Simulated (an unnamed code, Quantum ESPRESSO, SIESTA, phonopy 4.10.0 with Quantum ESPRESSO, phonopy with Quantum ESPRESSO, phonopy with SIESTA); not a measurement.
# Si: heat capacity C_V against temperature, fitted and tested on a withheld row

The database entry behind the starting cell differs from later determinations by our own check (about 0.1 % short), so it need not match the best structure at ambient conditions.

System: Si, 2 Si in the cell, space group Fd-3m. Cell as run: a = 3.819, b = 3.819, c = 3.819 Å, angles 60.0, 60.0, 60.0°, 2 atoms.

Method: DFT LDA, scalar-relativistic, plane waves, JTH PAW pseudopotentials (phonopy 4.10.0 with Quantum ESPRESSO 7.5). Settings shared by all rows: X LDA, P JTH PAW, cutoff 40 Ry, smearing width 0.002 Ry, 5×5×5 k-mesh, own relaxed cell on, 2×2×2 supercell, displacement 0.02 Å, n displaced cells 1. These are harmonic frequencies at zero temperature: anharmonic shifts and linewidths and thermal expansion are left out. The q mesh stands for a supercell only 7.6 Å across, so branches between the solved wavevectors are rough.

Harmonic thermodynamic functions per atom, summed by phonopy over a mesh off the zone centre; melting is ignored.

Computed values, one withheld:

```tsv
temperature (K)	heat capacity C_V (J/mol-atom/K)
0	0.00
50	3.25
100	7.93
200	15.67
300	19.78
400	21.77
500	22.82
600	23.43
700	?
800	24.07
900	24.25
1000	24.38
```

Q: Fit the rows given and predict the heat capacity C_V at temperature = 700 K.

**Law.** At high temperature the harmonic heat capacity approaches 3R as C_V = 3R (1 − Θ²/20T² + b/T⁴), a parabola in 1/T², with Θ the second-moment Debye temperature. Only rows above 0.85 × 3R are used. In symbols, C_V = c0 + c1 w + c2 w², w = 10⁴/T², with heat capacity C_V in J/mol-atom/K.

**Fit.** Least squares on 6 rows gives c0 = 24.9402, c1 = -57.2022 and c2 = 103.777.

```tsv
temperature (K)	w	computed	fit	computed − fit
400	0.0625	21.77	21.770	0.000
500	0.04	22.82	22.818	0.002
600	0.027778	23.43	23.431	-0.001
800	0.015625	24.07	24.072	-0.002
900	0.012346	24.25	24.250	0.000
1000	0.01	24.38	24.379	0.001
```

The intercept, 24.94, stands against 3R = 24.94 J/(mol K). From the linear term, Θ = √(−20 × 10⁴ c1 / c0) = 677 K.

**Prediction.** At temperature = 700 K, w = 0.020408, so the law predicts 23.816 J/mol-atom/K. The computed value is 23.82 J/mol-atom/K, within one unit of its last digit of the prediction. The row lies between fitted rows, so this is an interpolation. The miss is of the size of the rounding of the printed values.

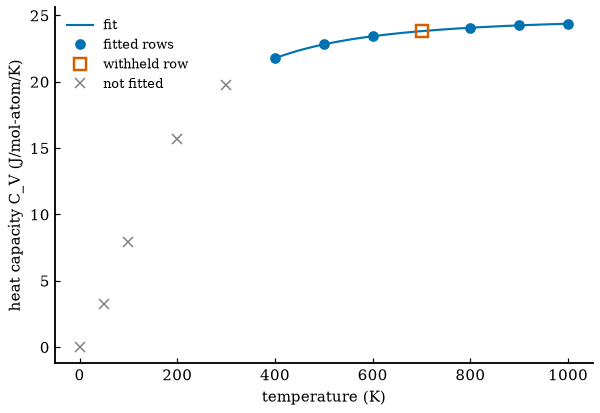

The rows, the fitted law and the withheld row.

Cost of the run (Quantum ESPRESSO, forces on displaced supercells, LDA, Si, 2 atoms in the unit cell, k-mesh 5×5×5, supercell 2×2×2): 4.1 min of wall time on 2 threads of Arm Neoverse V1, shared host.

[Host names and launcher messages were left out of these logs when they were recorded.]

[Logs are printed without paths, hosts, clocks, repeated set-up lines and the standing remarks that a program may print on its own settings, such as how far it seeks lower states.]

[Hosts, paths, dates, database ids (printed as entryN), source tags and the programs' standing remarks are cut or masked in the printed files.]
